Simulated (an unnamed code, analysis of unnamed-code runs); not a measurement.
# The vacancy V_Mg in MgS (Fm-3m) at charge 0

Wanted: the geometry of V_Mg at charge 0 in MgS (Fm-3m), and the states that it brings. We take a cell of 54 host atoms with 1 Mg taken out.

Method: plane-wave PAW DFT, PBEsol; relaxation and single points of a defect supercell, in the unnamed code.

### 1. The structure

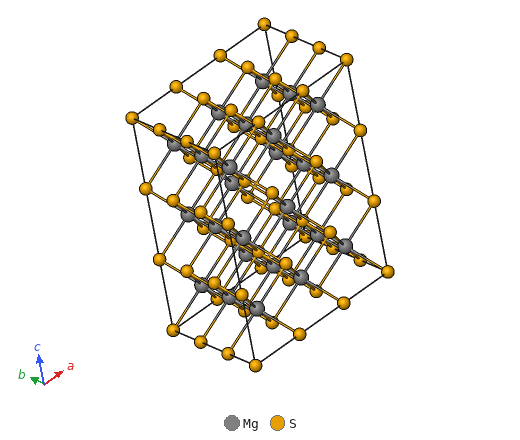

Start, viewed slightly off an axis; magnesium grey, sulfur orange. Bonds to atoms that aren't drawn are left out. Some periodic images of atoms are drawn too.

The cell holds 53 atoms: 26 Mg and 27 S. Its edges and angles: a = 10.992 Å, b = 10.992 Å, c = 10.992 Å, α = 60.0°, β = 60.0°, γ = 60.0°. It derives from MgS (space group Fm-3m). Nearest the centre at fractional (0.667, 0.667, 0.333): S28 at 2.59 Å, S32 at 2.59 Å, S44 at 2.59 Å, S46 at 2.59 Å, S34 at 2.59 Å, S50 at 2.59 Å, Mg49 at 3.66 Å, Mg47 at 3.66 Å.

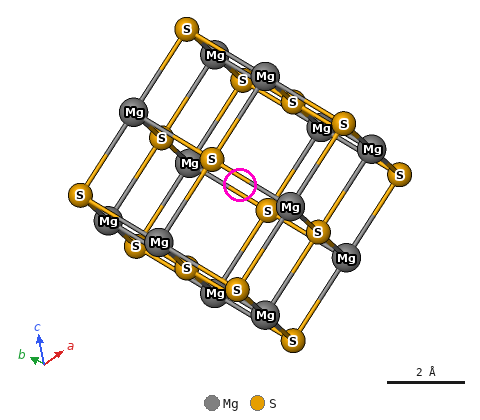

The atoms within 5 Å of the centre. A ring marks the centre wherever it is empty.

Structure file:

```xyz
53
Lattice="0.0000 7.7729 7.7729 7.7729 0.0000 7.7729 7.7729 7.7729 0.0000" Properties=species:S:1:pos:R:3 pbc="T T T"
Mg    0.0000    0.0000    0.0000
S     2.5910    2.5910    2.5910
Mg    2.5910    2.5910    0.0000
S     5.1819    5.1819    2.5910
Mg    5.1819    5.1819    0.0000
S     7.7729    7.7729    2.5910
Mg    2.5910    0.0000    2.5910
S     5.1819    2.5910    5.1819
Mg    5.1819    2.5910    2.5910
S     7.7729    5.1819    5.1819
Mg    7.7729    5.1819    2.5910
S    10.3638    7.7729    5.1819
Mg    5.1819    0.0000    5.1819
S     7.7729    2.5910    7.7729
Mg    7.7729    2.5910    5.1819
S    10.3638    5.1819    7.7729
Mg   10.3638    5.1819    5.1819
S    12.9548    7.7729    7.7729
Mg    0.0000    2.5910    2.5910
S     2.5910    5.1819    5.1819
Mg    2.5910    5.1819    2.5910
S     5.1819    7.7729    5.1819
Mg    5.1819    7.7729    2.5910
S     7.7729   10.3638    5.1819
Mg    2.5910    2.5910    5.1819
S     5.1819    5.1819    7.7729
Mg    5.1819    5.1819    5.1819
S     7.7729    7.7729    7.7729
Mg    7.7729    7.7729    5.1819
S    10.3638   10.3638    7.7729
Mg    5.1819    2.5910    7.7729
S     7.7729    5.1819   10.3638
Mg    7.7729    5.1819    7.7729
S    10.3638    7.7729   10.3638
Mg   10.3638    7.7729    7.7729
S    12.9548   10.3638   10.3638
Mg    0.0000    5.1819    5.1819
S     2.5910    7.7729    7.7729
Mg    2.5910    7.7729    5.1819
S     5.1819   10.3638    7.7729
Mg    5.1819   10.3638    5.1819
S     7.7729   12.9548    7.7729
Mg    2.5910    5.1819    7.7729
S     5.1819    7.7729   10.3638
Mg    5.1819    7.7729    7.7729
S     7.7729   10.3638   10.3638
Mg    7.7729   10.3638    7.7729
S    10.3638   12.9548   10.3638
Mg    5.1819    5.1819   10.3638
S     7.7729    7.7729   12.9548
S    10.3638   10.3638   12.9548
Mg   10.3638   10.3638   10.3638
S    12.9548   12.9548   12.9548
```

Screening for the image-charge correction: ε∞ = 5.53, ε0 = 14.81, from a response run on this crystal (DFPT, PBEsol) at that run's own cell.

The cell's shortest repeat is 11.0 Å.

The total moment is held at 2 μB.

### 2. Relaxing the atoms, PBEsol

Each atom starts 0.05 Å or so off its site in a random direction: a symmetric start keeps its symmetry, and would miss off-centre moves and Jahn–Teller distortions. Forces are taken at the zone centre alone. The moment is locked at 2 μB to get this spin state; other moments, where tried, are runs of their own.

Contents of q0_M2.relax_smeared/input.yaml:

```yaml
crystal:
  lattice:
    - [0.0, 2.59095128, 2.59095128]
    - [2.59095128, 0.0, 2.59095128]
    - [2.59095128, 2.59095128, 0.0]
  atoms:
    - { symbol: Mg, position: [0.0, 0.0, 0.0] }
    - { symbol: S, position: [0.5, 0.5, 0.5] }
  supercell: [3, 3, 3]
  defects: [{ vacancy: 50 }]
basis:
  ecutwfc: 420
  xc_grid: 2
hamiltonian:
  xc: pbesol
kpoints:
  mp_grid: { grid: [1, 1, 1] }
magnetization:
  spin_polarized: true
  initial_magnetization: 2
  spin_locking: { lock_magnetization: hard }
scf:
  occupations: { method: fermi_dirac, width: 0.01 }
  max_iter: 100
output:
  forces: true
  charged_corrections: { epsilon: 5.53, static_epsilon: 14.81 }
relax:
  f_tol: 0.01
  max_steps: 80
  random_displacement: { amplitude: 0.05, seed: 6247 }
checkpoint:
  write: "../q0_M2.relax_smeared.run"
  compress: false
  write_wavefunctions: true
  write_every: 100000
```

The run is started by

```sh
$ dft run input.yaml --threads 4 --pin off --max-ram 7536MiB --backend cpu --events-out ev --progress --plain --runs-dir out
```

Numbers of over 12 decimals in the logs are rounded to 6 here.

The program printed:

```text
[... repeated set-up lines and file paths are left out, and long positions are rounded to six places ...]
Engine: dft, aarch64-unknown-linux-gnu
Pseudopotentials: kind: paw
Pseudopotential: Mg, paw, valence charge 10, recommended cutoff 420 eV (normal), Mg.paw
Pseudopotential: S, paw, valence charge 6, recommended cutoff 420 eV (normal), S.paw
Functional definition: PBEsol
  exchange = pbesol_x
  correlation = pbesol_c
Crystal: 53 atoms, lattice volume = 939.229 Å³
Basis set: ecut = 420 eV, 18197 PW (Γ), exchange–correlation on 150×150×150 points (8 copies of the dense FFT grid, shifted against one another)
Bands: 265, of which v1, the nominal top of the filled ones, is band 211 counted from 1 (210 counted from 0)
Symmetry: 1 space group operations
k-points: 1
Non-local potential: Mg, projectors of the file, l = 0: 3, l = 1: 2, l = 2: 1
Non-local potential: S, projectors of the file, l = 0: 2, l = 1: 2, l = 2: 2
PAW form: soft (Blöchl's): semilocal exchange-correlation on the pseudo side does not see the compensation charge
PAW frozen core: Mg, regenerated for the run's functional, and the local potential with it (the file was generated under x = pbe(κ = 0.804, μ = 0.219515), c = pbe(β = 0.066725))
PAW frozen core: S, regenerated for the run's functional, and the local potential with it (the file was generated under x = pbe(κ = 0.804, μ = 0.219515), c = pbe(β = 0.066725))
PAW one-centre angular grid: Mg, 110 points (default); XC on 64 Gauss nodes
PAW one-centre angular grid: S, 110 points (default); XC on 64 Gauss nodes
Initial density: superposition of atomic densities (chi_scale 0.1, normalization cell, long waves kept (reshape's long-wave potential 0.16 eV rms))
Starting moments: Σ|m| = 2 μB on 53 of 53 sites
Initial wavefunctions: pseudopotential atomic-orbital guess
Functional: x = pbesol(κ = 0.804, μ = 0.123457), c = pbesol(β = 0.046)
iter 1 solved again at ethr=2.39e-3 eV; its pass at ethr=3.10e-3 eV (dr2=1.01e1 eV) is discarded
SCF iter   1: F=—  HF=-73674.686682 eV  |F-HF|=—  |Δ(HF+E_count)|=         —  Δρ=2.05e-2 (↑1.60e-2 ↓2.05e-2)  dr2=1.01e1  dr2_m=1.83e-1  M=2.000 μB ∫|m|=2.022 μB  β_m=0.30  ethr=2.39e-3  ⟨swp⟩=15.5  Hψ=5125  notcnv=0  defer=1
preconditioner: auto → Resta (q_TF=auto, 2.388 Å⁻¹)  ε∞=4.2  [insulator: Δε(μ)=0.030 eV  Ē_g=9.945 eV  σ=0.010 eV  W_gap=0.63  n_scr=180 (ndim 8)  ℏωp=17.7 eV  f_vac=0.001  D(μ)=32.52/eV (n_scr^D=258)  ε∞_Penn≈4.2]
spin=Collinear: Resta preconditioning applied to the charge; magnetization (m = ρ↑ − ρ↓) channel mixes plain (no charge-response kernel on spin).
SCF iter   2: F=—  HF=-73673.698295 eV  |F-HF|=—  |Δ(HF+E_count)|=   9.88e-1  Δρ=1.45e-2 (↑1.14e-2 ↓1.45e-2)  dr2=5.04e0  dr2_m=9.85e-2  M=2.000 μB ∫|m|=2.036 μB  β_m=0.53  ethr=2.39e-3  ⟨swp⟩=3.5  Hψ=645  notcnv=0  defer=30
SCF iter   3: F=—  HF=-73673.634684 eV  |F-HF|=—  |Δ(HF+E_count)|=   6.36e-2  Δρ=1.04e-2 (↑5.46e-3 ↓1.04e-2)  dr2=3.49e0  dr2_m=1.45e-1  M=2.000 μB ∫|m|=2.086 μB  β_m=0.55  ethr=1.19e-3  ⟨swp⟩=2.5  Hψ=644  notcnv=0  defer=90
SCF iter   4: F=—  HF=-73673.549084 eV  |F-HF|=—  |Δ(HF+E_count)|=   8.56e-2  Δρ=5.10e-3 (↑1.60e-3 ↓5.10e-3)  dr2=8.62e-1  dr2_m=4.91e-2  M=2.000 μB ∫|m|=2.082 μB  β_m=0.74  ethr=8.27e-4  ⟨swp⟩=2.0  Hψ=582  notcnv=0  defer=92
SCF iter   5: F=—  HF=-73673.546555 eV  |F-HF|=—  |Δ(HF+E_count)|=   2.53e-3  Δρ=3.53e-3 (↑5.16e-4 ↓3.53e-3)  dr2=4.29e-1  dr2_m=2.48e-2  M=2.000 μB ∫|m|=2.081 μB  β_m=0.60  ethr=2.04e-4  ⟨swp⟩=2.5  Hψ=563  notcnv=0  defer=92
SCF iter   6: F=—  HF=-73673.536631 eV  |F-HF|=—  |Δ(HF+E_count)|=   9.92e-3  Δρ=2.67e-3 (↑2.99e-4 ↓2.67e-3)  dr2=2.36e-1  dr2_m=1.46e-2  M=2.000 μB ∫|m|=2.083 μB  β_m=0.49  ethr=1.02e-4  ⟨swp⟩=2.0  Hψ=482  notcnv=0  defer=92
SCF iter   7: F=—  HF=-73673.526267 eV  |F-HF|=—  |Δ(HF+E_count)|=   1.04e-2  Δρ=9.37e-4 (↑1.90e-4 ↓9.37e-4)  dr2=2.56e-2  dr2_m=1.76e-3  M=2.000 μB ∫|m|=2.077 μB  β_m=0.52  ethr=5.60e-5  ⟨swp⟩=1.5  Hψ=439  notcnv=0  defer=92
SCF iter   8: F=—  HF=-73673.526360 eV  |F-HF|=—  |Δ(HF+E_count)|=   9.34e-5  Δρ=7.45e-4 (↑1.21e-4 ↓7.45e-4)  dr2=1.86e-2  dr2_m=1.15e-3  M=2.000 μB ∫|m|=2.078 μB  β_m=0.46  ethr=6.06e-6  ⟨swp⟩=2.0  Hψ=545  notcnv=0  defer=92
SCF iter   9: F=—  HF=-73673.526112 eV  |F-HF|=—  |Δ(HF+E_count)|=   2.48e-4  Δρ=3.61e-4 (↑7.53e-5 ↓3.61e-4)  dr2=4.64e-3  dr2_m=2.65e-4  M=2.000 μB ∫|m|=2.078 μB  β_m=0.45  ethr=4.42e-6  ⟨swp⟩=1.5  Hψ=479  notcnv=0  defer=92
SCF iter  10: F=—  HF=-73673.526009 eV  |F-HF|=—  |Δ(HF+E_count)|=   1.03e-4  Δρ=1.14e-4 (↑4.63e-5 ↓1.14e-4)  dr2=4.16e-4  dr2_m=2.66e-5  M=2.000 μB ∫|m|=2.079 μB  β_m=0.48  ethr=1.10e-6  ⟨swp⟩=2.0  Hψ=521  notcnv=0  defer=92
SCF iter  11: F=—  HF=-73673.525918 eV  |F-HF|=—  |Δ(HF+E_count)|=   9.09e-5  Δρ=3.76e-5 (↑2.35e-5 ↓3.76e-5)  dr2=4.01e-5  dr2_m=3.17e-6  M=2.000 μB ∫|m|=2.079 μB  β_m=0.54  ethr=9.85e-8  ⟨swp⟩=2.0  Hψ=614  notcnv=0  defer=92
SCF iter  12: F=—  HF=-73673.525939 eV  |F-HF|=—  |Δ(HF+E_count)|=   2.03e-5  Δρ=1.13e-5 (↑9.76e-6 ↓1.13e-5)  dr2=5.45e-6  dr2_m=1.55e-7  M=2.000 μB ∫|m|=2.079 μB  β_m=0.64  ethr=9.49e-9  ⟨swp⟩=2.0  Hψ=701  notcnv=0  defer=92
SCF iter  13: F=—  HF=-73673.525944 eV  |F-HF|=—  |Δ(HF+E_count)|=   5.49e-6  Δρ=5.48e-6 (↑2.81e-6 ↓5.48e-6)  dr2=1.13e-6  dr2_m=4.30e-8  M=2.000 μB ∫|m|=2.079 μB  β_m=0.68  ethr=5.92e-10  ⟨swp⟩=4.0  Hψ=1282  notcnv=0
SCF iter  14: F=—  HF=-73673.525945 eV  |F-HF|=—  |Δ(HF+E_count)|=   9.24e-7  Δρ=3.66e-6 (↑1.36e-6 ↓3.66e-6)  dr2=4.60e-7  dr2_m=2.54e-8  M=2.000 μB ∫|m|=2.079 μB  β_m=0.68  ethr=2.68e-10  ⟨swp⟩=3.0  Hψ=1138  notcnv=0
SCF iter  15: F=—  HF=-73673.525945 eV  |F-HF|=—  |Δ(HF+E_count)|=   1.74e-7  Δρ=6.38e-6 (↑7.06e-7 ↓6.38e-6)  dr2=1.48e-6  dr2_m=8.17e-8  M=2.000 μB ∫|m|=2.079 μB  β_m=0.48  ethr=1.09e-10  ⟨swp⟩=3.0  Hψ=1083  notcnv=0  recentre
SCF iter  16: F=-73673.525945 eV  HF=-73673.525945 eV  |F-HF|=1.77e-8  |Δ(HF+E_count)|=   5.50e-8  Δρ=1.29e-6 (↑7.26e-7 ↓1.29e-6)  dr2=6.09e-8  dr2_m=2.92e-9  M=2.000 μB ∫|m|=2.079 μB  ethr=1.09e-10  ⟨swp⟩=3.0  Hψ=1008  notcnv=0
SCF 1 converged in 16 iterations: F = -73673.525945 eV  dr2 = 6.09e-8
  greatest PAW one-centre occupation: 1.000 electrons in one spin orbital (limit 2), on the Mg atom at site 28 (counted from 0), in its partial waves of l = 0
relax step   1: F+E_penalty+E_count = -73673.52594502 eV  Δ(F+E_penalty+E_count) = +0.000e0 eV  max|allowed force component| = 6.425e-1 eV/Å  Δτ_max = 0.0000 Å  (16 SCF iters, dr2 threshold 2.50e-6 eV, accepted)
[... the SCF cycles and remarks between the steps are left out from here to the last step ...]
relax step   2: F+E_penalty+E_count = -73674.02869387 eV  Δ(F+E_penalty+E_count) = -5.027e-1 eV  max|allowed force component| = 2.632e-1 eV/Å  Δτ_max = 0.1444 Å  (8 SCF iters, dr2 threshold 2.58e-5 eV, accepted)
relax step   3: F+E_penalty+E_count = -73674.11958446 eV  Δ(F+E_penalty+E_count) = -9.089e-2 eV  max|allowed force component| = 1.788e-2 eV/Å  Δτ_max = 0.0499 Å  (6 SCF iters, dr2 threshold 4.33e-6 eV, accepted)
SCF iter   1: F=—  HF=-73674.120168 eV  |F-HF|=—  |Δ(HF+E_count)|=         —  Δρ=1.50e-4 (↑8.68e-5 ↓1.50e-4)  dr2=6.03e-4  dr2_m=3.02e-5  M=2.000 μB ∫|m|=2.076 μB  β_m=0.30  ethr=1.71e-6  ⟨swp⟩=6.0  Hψ=1258  notcnv=0  defer=92
SCF iter   2: F=—  HF=-73674.120120 eV  |F-HF|=—  |Δ(HF+E_count)|=   4.77e-5  Δρ=8.83e-5 (↑6.48e-5 ↓8.83e-5)  dr2=1.77e-4  dr2_m=6.74e-6  M=2.000 μB ∫|m|=2.076 μB  β_m=0.45  ethr=1.43e-7  ⟨swp⟩=1.0  Hψ=610  notcnv=0  defer=92
SCF iter   3: F=—  HF=-73674.120091 eV  |F-HF|=—  |Δ(HF+E_count)|=   2.89e-5  Δρ=4.29e-5 (↑2.96e-5 ↓4.29e-5)  dr2=5.02e-5  dr2_m=2.15e-6  M=2.000 μB ∫|m|=2.076 μB  β_m=0.51  ethr=4.20e-8  ⟨swp⟩=2.0  Hψ=594  notcnv=0  defer=92
SCF iter   4: F=—  HF=-73674.119987 eV  |F-HF|=—  |Δ(HF+E_count)|=   1.04e-4  Δρ=8.34e-6 (↑8.01e-6 ↓8.34e-6)  dr2=2.27e-6  dr2_m=3.82e-8  M=2.000 μB ∫|m|=2.076 μB  β_m=0.63  ethr=1.19e-8  ⟨swp⟩=2.0  Hψ=587  notcnv=0  defer=92
SCF iter   5: F=—  HF=-73674.119987 eV  |F-HF|=—  |Δ(HF+E_count)|=   3.45e-7  Δρ=2.77e-6 (↑2.35e-6 ↓2.77e-6)  dr2=2.13e-7  dr2_m=4.46e-9  M=2.000 μB ∫|m|=2.076 μB  β_m=0.73  ethr=5.37e-10  ⟨swp⟩=2.0  Hψ=734  notcnv=0  defer=92
SCF iter   6: F=-73674.119987 eV  HF=-73674.119987 eV  |F-HF|=7.23e-9  |Δ(HF+E_count)|=   3.13e-8  Δρ=8.05e-7 (↑5.57e-7 ↓8.05e-7)  dr2=2.41e-8  dr2_m=6.21e-10  M=2.000 μB ∫|m|=2.076 μB  ethr=2.37e-11  ⟨swp⟩=3.0  Hψ=1372  notcnv=0
SCF 4 converged in 6 iterations: F = -73674.119987 eV  dr2 = 2.41e-8
relax step   4: F+E_penalty+E_count = -73674.11998743 eV  Δ(F+E_penalty+E_count) = -4.030e-4 eV  max|allowed force component| = 4.930e-3 eV/Å  Δτ_max = 0.0049 Å  (6 SCF iters, accepted)
NSCF: frozen V_eff on 1 k-points
the band table was solved once a step of the walk had ended and its energy, with any forces and stress, was formed, with the checks that follow a solve (2112 applications of the Hamiltonian). They found nothing against the state; [...]
SCF converged after 6 iterations
Stability checked in part: among states of this total moment the steps that led to this state did not find it unstable. No probe was made; neither looks for a lower state of another moment (fixed_total_moment; see scf.lower_state_search)
Magnetization: 2.0000 μB (212.0000 up, 210.0000 down)
Absolute magnetization: 2.0752 μB (∫|ρ↑−ρ↓|, with the PAW one-centre terms)
Spin contamination: 0.0006 ħ² per cell (⟨S²⟩ above its minimum at these occupations)
Per-site moments (μB) at R_I (Å): [(0.00208069, 1.025539), (0.048393, 1.065925), (0.000979628, 1.065883), [... 50 left out ...]
Free energy (F): -73674.119987 eV
Harris-Foulkes:  -73674.119987 eV  (|F-HF|=7.23e-9)
Internal energy: -73674.100892 eV  (E = F + TS)
E sigma→0 (E₀):  -73674.110440 eV
Entropy (-TS):   -0.019095 eV (-0.360 meV/atom)
Fermi energy:    6.411765 (↑ 8.162721, ↓ 6.411736) eV
--- Per-component energies (eV) ---
  E_band       = -8627.353360
  E_kinetic    = 4942.545212
  E_local      = -44129.308314  (includes V_loc(G=0)·N_el)
  E_nonlocal   = 3255.567264
  E_hartree    = 15766.282583
  E_xc         = -3385.301166
  E_vxc        = -3384.770764  (∫ρ·V_xc dr)
  E_paw        = -23092.603287  (= ΣΔE_a)
  E_vpaw       = -843.951406  (= ΣTr[D̂ρ^β])
  E_aug_tail   = -0.000056  (compensation charges beyond the density's cutoff)
  E_ewald      = -27034.486179
  E_core_change = 3.203050  (= ΣΔE_core)
  E_smearing   = -0.019095  (= −TS)
  E_closure    = 0.000000  (closes the sum)
  Σ components = -73674.119987   (vs F -73674.119987, Δ=0.00e0)
--- Forces (eV/Å), atoms counted from 1 ---
  atom   1  Mg     0.00064374    -0.00185391    -0.00036763
  atom   2  S     -0.00111140    -0.00054137    -0.00040280
  [... 25 atoms left out ...]
  atom  28  S      0.00108202    -0.00069880     0.00132715
  [... 3 atoms left out ...]
  atom  32  S      0.00116343     0.00251080    -0.00201505
  [... 1 atom left out ...]
  atom  34  S     -0.00051547    -0.00001074    -0.00050747
  [... 9 atoms left out ...]
  atom  44  S      0.00110473     0.00098860    -0.00053242
  atom  45  Mg    -0.00035359     0.00011433     0.00026791
  atom  46  S      0.00113217     0.00002966     0.00005703
  atom  47  Mg    -0.00060501     0.00147353     0.00065343
  [... 1 atom left out ...]
  atom  49  Mg    -0.00067081     0.00026714     0.00042203
  atom  50  S      0.00044168     0.00095098    -0.00162436
  [... 1 atom left out ...]
  atom  52  Mg    -0.00145882     0.00081938     0.00019851
  [... 1 atom left out ...]
  max |Σ_I F_I| component: 3.15e-5 eV/Å
--- Band table (eV) ---
  k-point 0 ↑: bands = ["-68.2317", "-68.2314", "-68.2313", "-68.2308", [... 257 left out ...] "13.9182", "13.9182", "13.9184", "13.9958"]
  k-point 0 ↓: bands = ["-68.2315", "-68.2312", "-68.2311", "-68.2306", [... 257 left out ...] "13.9460", "13.9461", "13.9463", "14.0239"]
--- Relaxed structure (4 steps of the walk, 4 accepted, 0 SCFs on fresh bases) ---
  F+E_penalty+E_count = -73674.11998743 eV   max|allowed force component| = 4.930e-3 eV/Å
  atoms:
    - { symbol: Mg, position: [0.000363, -0.000401, -0.000637] }
    - { symbol: S, position: [0.166969, 0.166321, 0.167732] }
    [... 25 atoms left out ...]
    - { symbol: S, position: [0.493546, 0.492892, 0.506071] }
    [... 3 atoms left out ...]
    - { symbol: S, position: [0.493577, 0.839751, 0.159197] }
    [... 1 atom left out ...]
    - { symbol: S, position: [0.493541, 0.839766, 0.506063] }
    [... 9 atoms left out ...]
    - { symbol: S, position: [0.840357, 0.492948, 0.159239] }
    - { symbol: Mg, position: [0.666962, 0.338446, 0.332666] }
    - { symbol: S, position: [0.840405, 0.492912, 0.506036] }
    - { symbol: Mg, position: [0.666940, 0.338470, 0.660527] }
    [... 1 atom left out ...]
    - { symbol: Mg, position: [0.666957, 0.666329, 0.004788] }
    - { symbol: S, position: [0.840377, 0.839734, 0.159228] }
    [... 1 atom left out ...]
    - { symbol: Mg, position: [0.666941, 0.666353, 0.660544] }
    [... 1 atom left out ...]
```

Elapsed: 42 s, on 4 threads of Arm Neoverse V2, shared host; peak memory 1.7 GiB.

The steps of the relaxation:

```tsv
step	energy less that of the first step (eV)	largest force component (eV/Å)
1	0.0000	0.6425
2	-0.5027	0.2632
3	-0.5936	0.0179
4	-0.5940	0.0049
```

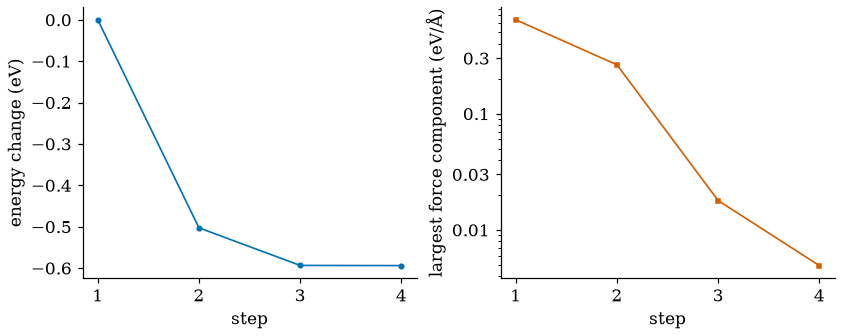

Energy and largest force along the relaxation.

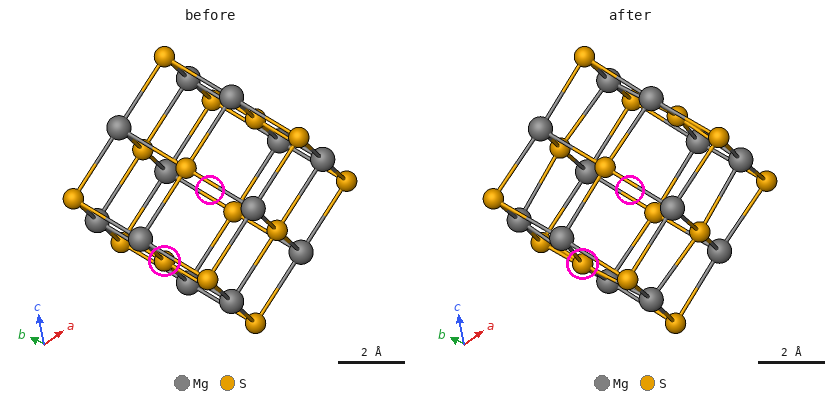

Before and after: the atoms that start within 5 Å of the centre. S32, which moves most, is ringed if it is among them. A ring with no atom in it marks the empty centre.

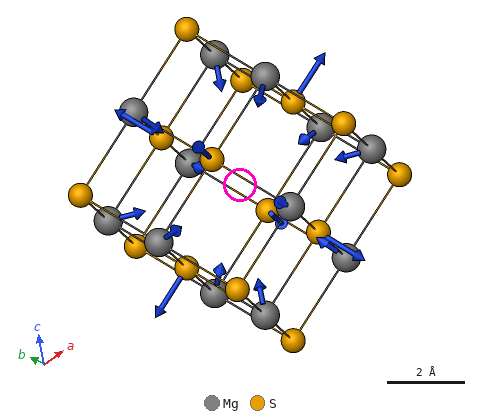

Displacements in the relaxation from the typed sites near the centre, exaggerated, the mean shift taken out; the longest in the cell stands for 0.11 Å. A ring marks the centre wherever it is empty.

The atoms that moved most (Å, from the sites as typed, ahead of the random displacement, the mean shift of all atoms taken out):

```tsv
atom	dx	dy	dz	length
S32	0.000	-0.105	0.000	0.105
S28	0.000	0.000	-0.105	0.105
S34	0.105	0.000	0.000	0.105
S50	0.000	0.000	0.105	0.105
S44	-0.105	0.000	0.000	0.105
S46	0.000	0.105	0.000	0.105
Mg47	0.000	-0.043	0.042	0.060
Mg37	0.000	0.042	-0.043	0.060
```

The largest force component ends at 0.0049 eV/Å, within the tolerance of 0.01 eV/Å. The energy fell by 0.59 eV, counted from the randomly displaced start.

Neighbours of the ideal centre at the end:

```tsv
atom	distance (Å)
S34	2.688
S46	2.693
S50	2.695
S28	2.696
S32	2.699
S44	2.704
Mg52	3.597
Mg39	3.598
Mg35	3.599
Mg21	3.601
Mg47	3.602
Mg15	3.602
Mg37	3.606
Mg33	3.606
Mg9	3.608
Mg13	3.610
```

[end of part 1 of 2]

[Logs are printed without paths, hosts, clocks, repeated set-up lines and the standing remarks that a program may print on its own settings, such as how far it seeks lower states.]

[Hosts, paths, dates, database ids (printed as entryN), source tags and the programs' standing remarks are cut or masked in the printed files.]

[A defect's name tells the site on which it was built; relaxed atoms can leave that site.]

[For some hosts the program warned that the k-mesh of the response run may be too coarse for force constants and the static dielectric constant; such warnings are not shown here.]
